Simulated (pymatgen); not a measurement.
# Cs₂KCrF₆ seen with X-rays and with neutrons

Cs₂KCrF₆ (space group Fm3̄m, No. 225), a = 9.004 Å. Both patterns were computed from this one structure by kinematic theory, for X-rays of 0.4959 Å and neutrons of 1 Å (nuclear scattering alone). The axis d doesn’t depend on the wavelength, so lines of the same planes stand at the same place.

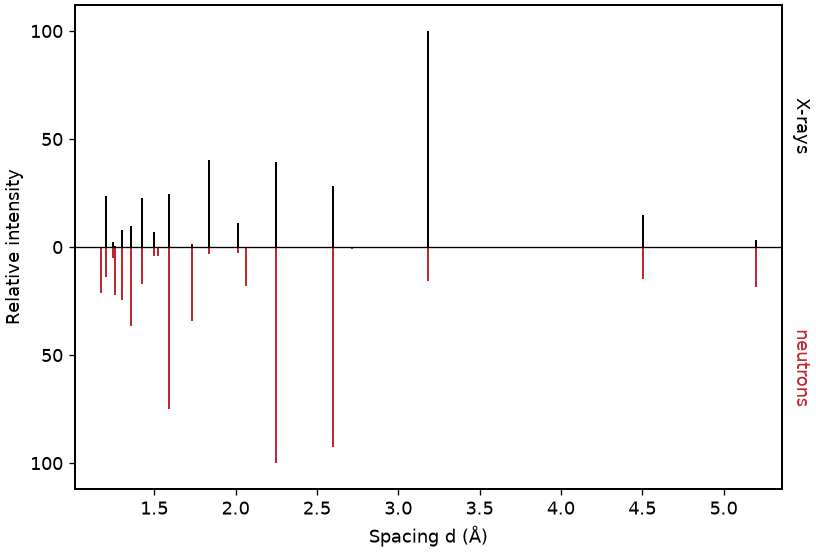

In the range that both cover, (220) (d = 3.183 Å) is the strongest line with X-rays and (400) (d = 2.251 Å) with neutrons. (222) goes from 28 % with X-rays to 93 % with neutrons. (220) goes from 100 % with X-rays to 16 % with neutrons. X-rays scatter from electrons, so Cs with 55 of them outweighs F with 9, and the atoms' scattering falls off towards small d. Neutrons scatter from nuclei, without such a fall-off, and with scattering lengths that have nothing to do with the number of electrons: 5.4 fm for Cs, 3.6 fm for Cr, 3.7 fm for K and 5.7 fm for F. The X-ray pattern was computed with B factors of 0.5 to 0.6 Å², the neutron pattern with B factors of 1.0 to 1.6 Å². Both patterns are scaled to their strongest line in the range shown; lines under about 0.5 % are missing.

Wall times of the underlying runs (pymatgen, Cs2KCrF6), all on 1 thread of Arm Neoverse V1, shared host:

| run | wall time |
| --- | --- |
| X-ray powder pattern | 1.6 s |
| neutron powder pattern | 1.5 s |
